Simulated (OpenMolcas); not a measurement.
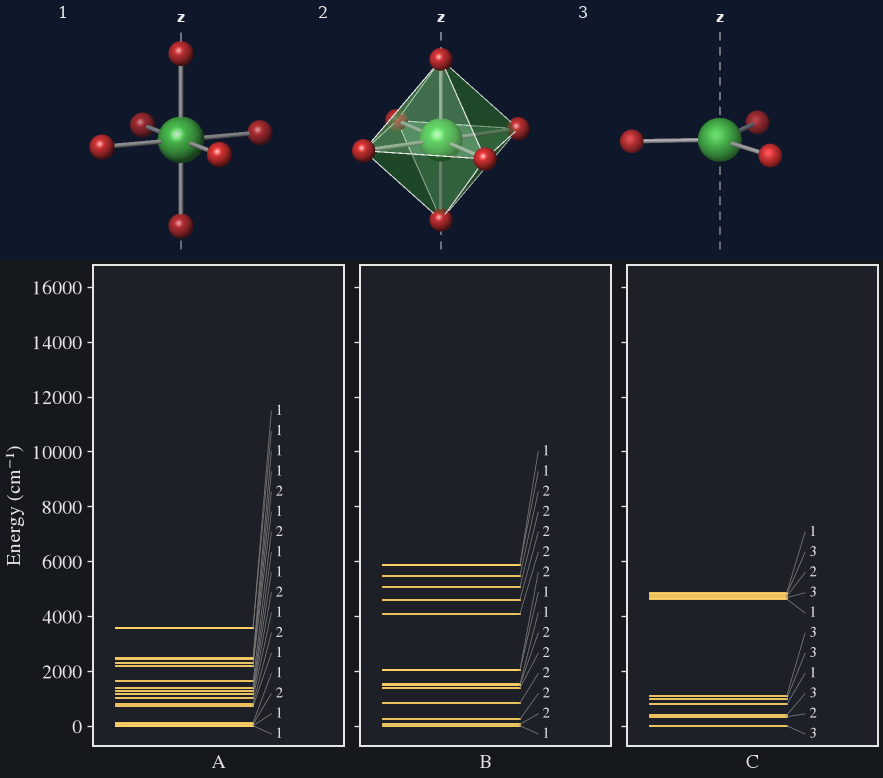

Ni⁴⁺ (3d⁶) among point charges in three arrangements (top) and its lowest levels in each (bottom, numbers are degeneracies). Computed with OpenMolcas: state-averaged SS-CASPT2, IPEA shift 0.25, imaginary shift 0.1 hartree, closed shells 3s 3p correlated, active space 6 electrons in the shell 3d, basis ANO-RCC-VDZP, DKH2 scalar Hamiltonian, spin-orbit coupling by RASSI with atomic mean-field integrals.

(1) 6 point charges of −2.2 e at 1.88 Å, arranged as: octahedron (Oh)
(2) 6 point charges of −1.3 e at 2.06 Å, arranged as: tetragonal octahedron (D4h), axial distortion 0.93
(3) 3 point charges of −1.3 e at 2.01 Å, arranged as: trigonal planar (D3h)

Question: Match the level schemes to the arrangements.

Answer: A is (2). The ground level is A₁, non-degenerate, 100 % from states of spin multiplicity 5. The next level lies at 4.5 cm⁻¹ (A₂). B is (3). The ground level is A₁, non-degenerate, 100 % from states of spin multiplicity 5. The next level lies at 53 cm⁻¹ (E). C is (1). The ground level is T₂, 3-fold degenerate, 100 % from states of spin multiplicity 5. The next level lies at 330 cm⁻¹ (E).

Limits of the model: point charges lack covalency, field too small at true ligand charges; small active space favours high spin, ground spin may be wrong.

Run times: 3 timed runs behind this took 6.7 to 8.8 s of wall time each, on one thread of Arm Neoverse V1. Launch command: `OMP_NUM_THREADS=1 MOLCAS_MEM=1689 MOLCAS_PROJECT=a pymolcas a.inp > a.log`. The hosts were shared, so the times are rough.
